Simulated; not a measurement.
Molecular dynamics of GeI2F2 (part 1 of 2)

System: GeI2F2, SMILES [F][Ge]([F])([I])[I].
Method: RKS revPBE-d4/def2-SVP.

The geometry comes from this level: PBE0-D4/def2-TZVP. Figures and captions count atoms from 1; the log counts them from 0 in places.

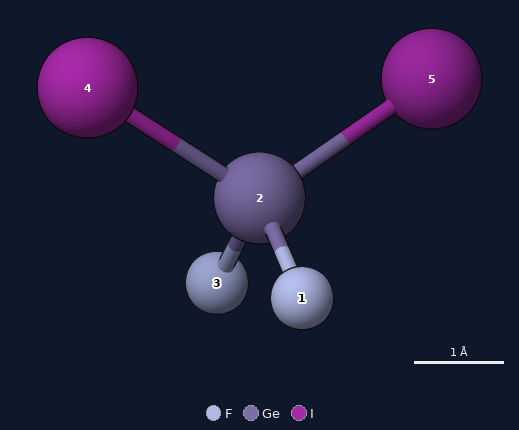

**Figure 1.** The structure as given in the input (ball-and-stick view, seen at a tilt; atoms are numbered from 1 in the order of the input). Sticks mark near contacts.

Input file
```yaml
crystal:
  periodic: [false, false, false]
  atoms:
    - {symbol: F, position_ang: [0.144188, -0.113430, 1.764351]}
    - {symbol: Ge, position_ang: [0.072331, -0.069488, 0.050025]}
    - {symbol: F, position_ang: [1.295611, -1.163102, -0.453566]}
    - {symbol: I, position_ang: [-2.121036, -0.926807, -0.682823]}
    - {symbol: I, position_ang: [0.658706, 2.199227, -0.719389]}
basis:
  gaussian: {orbitals: def2-SVP}
hamiltonian: {xc: {name: revPBE}, dispersion: d4}
md: {timestep: 2 fs, n_steps: 50, ensemble: nve, temperature: 500, initial_velocities: maxwell_boltzmann, seed: 100}
```

Command:
```bash
dft run in.yaml --threads 4 --pin off --events-out ev --progress --plain --max-ram 10444MiB
```

What the program printed
```
Functional definition: revPBE
  name "revPBE"
  cite "Zhang & Yang, Phys. Rev. Lett. 80, 890 (1998) doi:10.1103/PhysRevLett.80.890"
  cite "Perdew, Burke & Ernzerhof, Phys. Rev. Lett. 77, 3865 (1996) doi:10.1103/PhysRevLett.77.3865"
  parameter kappa = 1.245
  parameter beta = 0.06672455060314922
  exchange = pbe_x(kappa = kappa, mu = beta*pi^2/3)
  correlation = pbe_c(beta = beta)
1279 factors; their error is unknown
mean field evaluation 1: about -78138.5267 eV, gradient 5.0e1 eV
mean field evaluation 2: about -78113.0084 eV, gradient 1.3e2 eV
mean field evaluation 4: about -78142.1135 eV, gradient 6.8e0 eV
mean field evaluation 8: about -78142.1515 eV, gradient 9.9e-2 eV
mean field evaluation 16: about -78142.1516 eV, gradient 2.3e-5 eV
mean field -78142.15156698 eV, -2871.6711034337 hartree, gradient 2.3e-5 eV, S^2 0.000000; 0 other end points of the search recorded, 0 dependent functions left out
the calculation of the forces begins
reference -78142.15160441 eV, -2871.6711048093 hartree; 50, 50 occupied and 62, 62 virtual orbitals, 1279 factors
md step     0: t =     0.00 fs  T =   500.0 K  F+E_penalty+E_count = -78142.60159963 eV  E_kin = 0.193890 eV  conserved = -78142.40770963 eV  (26 SCF iters)
these checks for a lower state are left out or cut short: starts, cluster_reference, orbital_swaps, neighbouring_geometries, increment
1279 factors; their error is unknown
mean field -78142.13369591 eV, -2871.6704466840 hartree, gradient 4.0e-5 eV, S^2 0.000000; 0 other end points of the search recorded, 0 dependent functions left out
the calculation of the forces begins
reference -78142.13373331 eV, -2871.6704480586 hartree; 50, 50 occupied and 62, 62 virtual orbitals, 1279 factors
md step     1: t =     2.00 fs  T =   456.9 K  F+E_penalty+E_count = -78142.58461013 eV  E_kin = 0.177163 eV  conserved = -78142.40744667 eV  (25 SCF iters)
[... from here on the SCF iterations and repeated set-up lines of each step are left out, up to the last step ...]
md step     2: t =     4.00 fs  T =   418.0 K  F+E_penalty+E_count = -78142.56935248 eV  E_kin = 0.162082 eV  conserved = -78142.40727062 eV  (25 SCF iters)
md step     3: t =     6.00 fs  T =   390.2 K  F+E_penalty+E_count = -78142.55857420 eV  E_kin = 0.151328 eV  conserved = -78142.40724609 eV  (25 SCF iters)
md step     4: t =     8.00 fs  T =   374.8 K  F+E_penalty+E_count = -78142.55269469 eV  E_kin = 0.145322 eV  conserved = -78142.40737244 eV  (26 SCF iters)
md step     5: t =    10.00 fs  T =   366.8 K  F+E_penalty+E_count = -78142.54981046 eV  E_kin = 0.142226 eV  conserved = -78142.40758417 eV  (26 SCF iters)
md step     6: t =    12.00 fs  T =   358.2 K  F+E_penalty+E_count = -78142.54667897 eV  E_kin = 0.138895 eV  conserved = -78142.40778428 eV  (26 SCF iters)
md step     7: t =    14.00 fs  T =   341.2 K  F+E_penalty+E_count = -78142.54018849 eV  E_kin = 0.132298 eV  conserved = -78142.40789020 eV  (26 SCF iters)
md step     8: t =    16.00 fs  T =   311.4 K  F+E_penalty+E_count = -78142.52863122 eV  E_kin = 0.120767 eV  conserved = -78142.40786426 eV  (26 SCF iters)
md step     9: t =    18.00 fs  T =   269.7 K  F+E_penalty+E_count = -78142.51230626 eV  E_kin = 0.104586 eV  conserved = -78142.40771982 eV  (26 SCF iters)
md step    10: t =    20.00 fs  T =   221.4 K  F+E_penalty+E_count = -78142.49335911 eV  E_kin = 0.085855 eV  conserved = -78142.40750450 eV  (27 SCF iters)
md step    11: t =    22.00 fs  T =   174.9 K  F+E_penalty+E_count = -78142.47508323 eV  E_kin = 0.067807 eV  conserved = -78142.40727597 eV  (27 SCF iters)
md step    12: t =    24.00 fs  T =   139.1 K  F+E_penalty+E_count = -78142.46102325 eV  E_kin = 0.053937 eV  conserved = -78142.40708658 eV  (27 SCF iters)
md step    13: t =    26.00 fs  T =   121.7 K  F+E_penalty+E_count = -78142.45414761 eV  E_kin = 0.047175 eV  conserved = -78142.40697264 eV  (27 SCF iters)
md step    14: t =    28.00 fs  T =   127.1 K  F+E_penalty+E_count = -78142.45625125 eV  E_kin = 0.049298 eV  conserved = -78142.40695370 eV  (27 SCF iters)
md step    15: t =    30.00 fs  T =   156.3 K  F+E_penalty+E_count = -78142.46763222 eV  E_kin = 0.060600 eV  conserved = -78142.40703213 eV  (28 SCF iters)
md step    16: t =    32.00 fs  T =   205.9 K  F+E_penalty+E_count = -78142.48704245 eV  E_kin = 0.079847 eV  conserved = -78142.40719547 eV  (27 SCF iters)
md step    17: t =    34.00 fs  T =   269.4 K  F+E_penalty+E_count = -78142.51188502 eV  E_kin = 0.104467 eV  conserved = -78142.40741774 eV  (26 SCF iters)
md step    18: t =    36.00 fs  T =   337.7 K  F+E_penalty+E_count = -78142.53863207 eV  E_kin = 0.130971 eV  conserved = -78142.40766132 eV  (27 SCF iters)
md step    19: t =    38.00 fs  T =   401.1 K  F+E_penalty+E_count = -78142.56343039 eV  E_kin = 0.155550 eV  conserved = -78142.40788060 eV  (27 SCF iters)
md step    20: t =    40.00 fs  T =   450.8 K  F+E_penalty+E_count = -78142.58283551 eV  E_kin = 0.174807 eV  conserved = -78142.40802836 eV  (27 SCF iters)
md step    21: t =    42.00 fs  T =   480.9 K  F+E_penalty+E_count = -78142.59455986 eV  E_kin = 0.186495 eV  conserved = -78142.40806517 eV  (26 SCF iters)
md step    22: t =    44.00 fs  T =   490.2 K  F+E_penalty+E_count = -78142.59805820 eV  E_kin = 0.190081 eV  conserved = -78142.40797691 eV  (27 SCF iters)
md step    23: t =    46.00 fs  T =   482.1 K  F+E_penalty+E_count = -78142.59472004 eV  E_kin = 0.186934 eV  conserved = -78142.40778635 eV  (26 SCF iters)
md step    24: t =    48.00 fs  T =   464.0 K  F+E_penalty+E_count = -78142.58750044 eV  E_kin = 0.179948 eV  conserved = -78142.40755282 eV  (26 SCF iters)
md step    25: t =    50.00 fs  T =   445.2 K  F+E_penalty+E_count = -78142.57998826 eV  E_kin = 0.172631 eV  conserved = -78142.40735726 eV  (26 SCF iters)
md step    26: t =    52.00 fs  T =   432.9 K  F+E_penalty+E_count = -78142.57516028 eV  E_kin = 0.167888 eV  conserved = -78142.40727210 eV  (26 SCF iters)
md step    27: t =    54.00 fs  T =   430.6 K  F+E_penalty+E_count = -78142.57429086 eV  E_kin = 0.166965 eV  conserved = -78142.40732597 eV  (25 SCF iters)
md step    28: t =    56.00 fs  T =   435.9 K  F+E_penalty+E_count = -78142.57650906 eV  E_kin = 0.169017 eV  conserved = -78142.40749255 eV  (26 SCF iters)
md step    29: t =    58.00 fs  T =   442.3 K  F+E_penalty+E_count = -78142.57920074 eV  E_kin = 0.171499 eV  conserved = -78142.40770153 eV  (27 SCF iters)
md step    30: t =    60.00 fs  T =   441.5 K  F+E_penalty+E_count = -78142.57906584 eV  E_kin = 0.171192 eV  conserved = -78142.40787431 eV  (26 SCF iters)
md step    31: t =    62.00 fs  T =   426.5 K  F+E_penalty+E_count = -78142.57333256 eV  E_kin = 0.165379 eV  conserved = -78142.40795348 eV  (27 SCF iters)
md step    32: t =    64.00 fs  T =   393.9 K  F+E_penalty+E_count = -78142.56065200 eV  E_kin = 0.152732 eV  conserved = -78142.40791995 eV  (27 SCF iters)
md step    33: t =    66.00 fs  T =   344.6 K  F+E_penalty+E_count = -78142.54141868 eV  E_kin = 0.133628 eV  conserved = -78142.40779042 eV  (26 SCF iters)
md step    34: t =    68.00 fs  T =   283.5 K  F+E_penalty+E_count = -78142.51754797 eV  E_kin = 0.109945 eV  conserved = -78142.40760284 eV  (26 SCF iters)
md step    35: t =    70.00 fs  T =   217.9 K  F+E_penalty+E_count = -78142.49191217 eV  E_kin = 0.084513 eV  conserved = -78142.40739966 eV  (28 SCF iters)
md step    36: t =    72.00 fs  T =   155.9 K  F+E_penalty+E_count = -78142.46767125 eV  E_kin = 0.060452 eV  conserved = -78142.40721885 eV  (28 SCF iters)
md step    37: t =    74.00 fs  T =   104.6 K  F+E_penalty+E_count = -78142.44766565 eV  E_kin = 0.040578 eV  conserved = -78142.40708805 eV  (29 SCF iters)
md step    38: t =    76.00 fs  T =    69.5 K  F+E_penalty+E_count = -78142.43396361 eV  E_kin = 0.026940 eV  conserved = -78142.40702362 eV  (27 SCF iters)
md step    39: t =    78.00 fs  T =    53.0 K  F+E_penalty+E_count = -78142.42758622 eV  E_kin = 0.020554 eV  conserved = -78142.40703196 eV  (29 SCF iters)
md step    40: t =    80.00 fs  T =    54.9 K  F+E_penalty+E_count = -78142.42840196 eV  E_kin = 0.021292 eV  conserved = -78142.40710961 eV  (29 SCF iters)
md step    41: t =    82.00 fs  T =    72.0 K  F+E_penalty+E_count = -78142.43518303 eV  E_kin = 0.027939 eV  conserved = -78142.40724380 eV  (29 SCF iters)
md step    42: t =    84.00 fs  T =    99.0 K  F+E_penalty+E_count = -78142.44581830 eV  E_kin = 0.038406 eV  conserved = -78142.40741198 eV  (27 SCF iters)
md step    43: t =    86.00 fs  T =   129.2 K  F+E_penalty+E_count = -78142.45768414 eV  E_kin = 0.050102 eV  conserved = -78142.40758256 eV  (28 SCF iters)
md step    44: t =    88.00 fs  T =   155.9 K  F+E_penalty+E_count = -78142.46815943 eV  E_kin = 0.060442 eV  conserved = -78142.40771755 eV  (28 SCF iters)
md step    45: t =    90.00 fs  T =   174.0 K  F+E_penalty+E_count = -78142.47523311 eV  E_kin = 0.067456 eV  conserved = -78142.40777751 eV  (27 SCF iters)
md step    46: t =    92.00 fs  T =   181.4 K  F+E_penalty+E_count = -78142.47809917 eV  E_kin = 0.070362 eV  conserved = -78142.40773680 eV  (26 SCF iters)
md step    47: t =    94.00 fs  T =   180.4 K  F+E_penalty+E_count = -78142.47754457 eV  E_kin = 0.069952 eV  conserved = -78142.40759265 eV  (26 SCF iters)
md step    48: t =    96.00 fs  T =   176.8 K  F+E_penalty+E_count = -78142.47594006 eV  E_kin = 0.068560 eV  conserved = -78142.40737994 eV  (26 SCF iters)
md step    49: t =    98.00 fs  T =   179.3 K  F+E_penalty+E_count = -78142.47667666 eV  E_kin = 0.069510 eV  conserved = -78142.40716640 eV  (26 SCF iters)
these checks for a lower state are left out or cut short: starts, cluster_reference, orbital_swaps, neighbouring_geometries, increment
1279 factors; their error is unknown
mean field -78142.05096621 eV, -2871.6674064238 hartree, gradient 4.0e-5 eV, S^2 0.000000; 0 other end points of the search recorded, 0 dependent functions left out
the calculation of the forces begins
reference -78142.05100454 eV, -2871.6674078324 hartree; 50, 50 occupied and 62, 62 virtual orbitals, 1279 factors
1279 factors; their error is unknown
mean field evaluation 320: about -78142.0510 eV, gradient 4.4e-4 eV
mean field -78142.05096621 eV, -2871.6674064238 hartree, gradient 4.0e-5 eV, S^2 0.000000; 1 other end points of the search recorded, 0 dependent functions left out
the calculation of the forces begins
reference -78142.05100454 eV, -2871.6674078324 hartree; 50, 50 occupied and 62, 62 virtual orbitals, 1279 factors
md step    50: t =   100.00 fs  T =   196.2 K  F+E_penalty+E_count = -78142.48310673 eV  E_kin = 0.076074 eV  conserved = -78142.40703294 eV  (28 SCF iters)
```

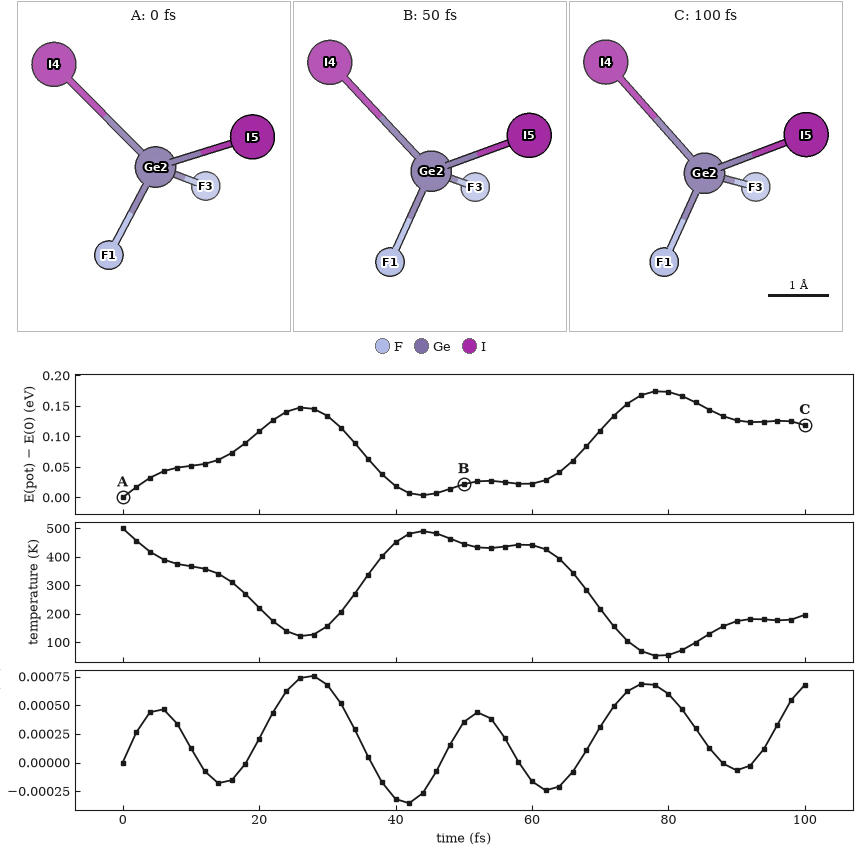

**Figure 2.** Frames of the molecular dynamics (ball-and-stick, seen at a tilt) above the curves, on which the letters mark them. The trajectory kept here has 51 frames over 100 fs. The temperature starts at 500 K, ranges from 53 to 500 K and averages 241 K over the second half. The potential energy ends 0.118 eV above its first value. The conserved quantity stays within 0.0011 eV. After an unweighted best fit of the last frame on the first, the root-mean-square displacement is 0.10 Å.

```
Total energy: -78142.48314506 eV, -2871.6832887036 hartree
Atom 0 at     0.247827    -0.091796     1.838916 Å, force     0.068587    -0.166161     1.229583 eV/Å
Atom 1 at     0.109606    -0.178445     0.140800 Å, force    -0.760599     1.884484    -1.621854 eV/Å
Atom 2 at     1.297943    -1.264070    -0.447951 Å, force     0.726299    -0.669017    -0.171108 eV/Å
Atom 3 at    -2.147830    -0.916707    -0.713905 Å, force     0.135188    -0.031138     0.195072 eV/Å
Atom 4 at     0.648303     2.263362    -0.752263 Å, force    -0.169475    -1.018168     0.368308 eV/Å
Dipole moment:    -0.270916     0.006830    -0.123501 e Å
```

Trajectory as extended XYZ (Å, eV, eV/Å), 51 frames, from step=0 to step=50
```
5
Properties=species:S:1:pos:R:3:forces:R:3 step=0 time_fs=0.0 energy=-78142.60160 temperature=500.0
F     0.1442   -0.1134    1.7644    0.0381  -0.0216   1.0397
Ge    0.0723   -0.0695    0.0500   -0.4225   0.3709  -0.3949
F     1.2956   -1.1631   -0.4536    0.7399  -0.6616  -0.3124
I    -2.1210   -0.9268   -0.6828   -0.4578  -0.1587  -0.1626
I     0.6587    2.1992   -0.7194    0.1022   0.4711  -0.1698
5
Properties=species:S:1:pos:R:3:forces:R:3 step=1 time_fs=2.0 energy=-78142.58461 temperature=456.9
F     0.1519   -0.1197    1.7566    0.0385  -0.0021   1.3148
Ge    0.0769   -0.0613    0.0510   -0.6373   0.2468  -0.5927
F     1.2863   -1.1680   -0.4452    0.8407  -0.7252  -0.3758
I    -2.1219   -0.9273   -0.6841   -0.3833  -0.1140  -0.1361
I     0.6571    2.1967   -0.7188    0.1414   0.5945  -0.2102
5
Properties=species:S:1:pos:R:3:forces:R:3 step=2 time_fs=4.0 energy=-78142.56935 temperature=418.0
F     0.1597   -0.1260    1.7516    0.0354   0.0177   1.4923
Ge    0.0812   -0.0530    0.0516   -0.7807   0.0632  -0.7183
F     1.2787   -1.1743   -0.4376    0.8753  -0.7307  -0.4124
I    -2.1228   -0.9278   -0.6853   -0.3114  -0.0706  -0.1102
I     0.6556    2.1943   -0.7183    0.1814   0.7204  -0.2514
5
Properties=species:S:1:pos:R:3:forces:R:3 step=3 time_fs=6.0 energy=-78142.55857 temperature=390.2
F     0.1675   -0.1322    1.7496    0.0275   0.0405   1.5490
Ge    0.0850   -0.0446    0.0519   -0.8494  -0.1844  -0.7496
F     1.2729   -1.1821   -0.4309    0.8430  -0.6742  -0.4214
I    -2.1238   -0.9284   -0.6866   -0.2427  -0.0291  -0.0850
I     0.6541    2.1922   -0.7178    0.2217   0.8473  -0.2929
5
Properties=species:S:1:pos:R:3:forces:R:3 step=4 time_fs=8.0 energy=-78142.55270 temperature=374.8
F     0.1755   -0.1384    1.7507    0.0141   0.0688   1.4777
Ge    0.0884   -0.0363    0.0517   -0.8493  -0.4922  -0.6774
F     1.2689   -1.1913   -0.4250    0.7512  -0.5596  -0.4055
I    -2.1249   -0.9289   -0.6880   -0.1777   0.0100  -0.0607
I     0.6527    2.1903   -0.7175    0.2617   0.9730  -0.3341
5
Properties=species:S:1:pos:R:3:forces:R:3 step=5 time_fs=10.0 energy=-78142.54981 temperature=366.8
F     0.1834   -0.1444    1.7548   -0.0049   0.1041   1.2898
Ge    0.0913   -0.0283    0.0512   -0.7934  -0.8474  -0.5084
F     1.2663   -1.2016   -0.4199    0.6141  -0.3982  -0.3700
I    -2.1261   -0.9295   -0.6893   -0.1166   0.0465  -0.0374
I     0.6514    2.1887   -0.7172    0.3007   1.0950  -0.3740
5
Properties=species:S:1:pos:R:3:forces:R:3 step=6 time_fs=12.0 energy=-78142.54668 temperature=358.2
F     0.1913   -0.1502    1.7616   -0.0287   0.1462   1.0120
Ge    0.0938   -0.0207    0.0505   -0.6983  -1.2303  -0.2634
F     1.2650   -1.2128   -0.4156    0.4492  -0.2058  -0.3219
I    -2.1273   -0.9300   -0.6907   -0.0598   0.0801  -0.0153
I     0.6502    2.1875   -0.7171    0.3377   1.2097  -0.4114
5
Properties=species:S:1:pos:R:3:forces:R:3 step=7 time_fs=14.0 energy=-78142.54019 temperature=341.2
F     0.1992   -0.1557    1.7704   -0.0561   0.1934   0.6793
Ge    0.0959   -0.0138    0.0496   -0.5817  -1.6174   0.0286
F     1.2646   -1.2243   -0.4120    0.2740   0.0001  -0.2683
I    -2.1285   -0.9305   -0.6920   -0.0075   0.1106   0.0056
I     0.6491    2.1866   -0.7171    0.3714   1.3133  -0.4451
5
Properties=species:S:1:pos:R:3:forces:R:3 step=8 time_fs=16.0 energy=-78142.52863 temperature=311.4
F     0.2070   -0.1608    1.7805   -0.0853   0.2426   0.3272
Ge    0.0978   -0.0078    0.0487   -0.4591  -1.9846   0.3363
F     1.2647   -1.2359   -0.4088    0.1039   0.2030  -0.2150
I    -2.1297   -0.9310   -0.6934    0.0400   0.1379   0.0251
I     0.6481    2.1861   -0.7172    0.4005   1.4012  -0.4736
5
Properties=species:S:1:pos:R:3:forces:R:3 step=9 time_fs=18.0 energy=-78142.51231 temperature=269.7
F     0.2146   -0.1654    1.7914   -0.1147   0.2903  -0.0135
Ge    0.0993   -0.0028    0.0480   -0.3427  -2.3099   0.6322
F     1.2651   -1.2470   -0.4062   -0.0491   0.3891  -0.1666
I    -2.1309   -0.9314   -0.6947    0.0826   0.1618   0.0432
I     0.6472    2.1860   -0.7174    0.4239   1.4687  -0.4953
5
Properties=species:S:1:pos:R:3:forces:R:3 step=10 time_fs=20.0 energy=-78142.49336 temperature=221.4
F     0.2219   -0.1694    1.8022   -0.1426   0.3334  -0.3202
Ge    0.1007    0.0010    0.0476   -0.2408  -2.5754   0.8951
F     1.2654   -1.2574   -0.4038   -0.1768   0.5482  -0.1258
I    -2.1321   -0.9318   -0.6961    0.1200   0.1822   0.0599
I     0.6464    2.1864   -0.7178    0.4402   1.5117  -0.5089
5
Properties=species:S:1:pos:R:3:forces:R:3 step=11 time_fs=22.0 energy=-78142.47508 temperature=174.9
F     0.2290   -0.1728    1.8124   -0.1679   0.3691  -0.5782
Ge    0.1020    0.0033    0.0477   -0.1587  -2.7680   1.1106
F     1.2653   -1.2666   -0.4017   -0.2742   0.6731  -0.0945
I    -2.1332   -0.9321   -0.6974    0.1524   0.1992   0.0751
I     0.6458    2.1873   -0.7184    0.4485   1.5266  -0.5131
5
Properties=species:S:1:pos:R:3:forces:R:3 step=12 time_fs=24.0 energy=-78142.46102 temperature=139.1
F     0.2357   -0.1754    1.8214   -0.1897   0.3958  -0.7794
Ge    0.1032    0.0043    0.0484   -0.0993  -2.8794   1.2708
F     1.2646   -1.2745   -0.3998   -0.3388   0.7598  -0.0733
I    -2.1343   -0.9324   -0.6987    0.1796   0.2127   0.0891
I     0.6453    2.1886   -0.7191    0.4482   1.5112  -0.5072
```

A run of the calculation behind this (5 atoms in its input) took 53 s (wall time) on 4 threads of AMD EPYC 7R43. The host was shared with other jobs. The program was a development build.
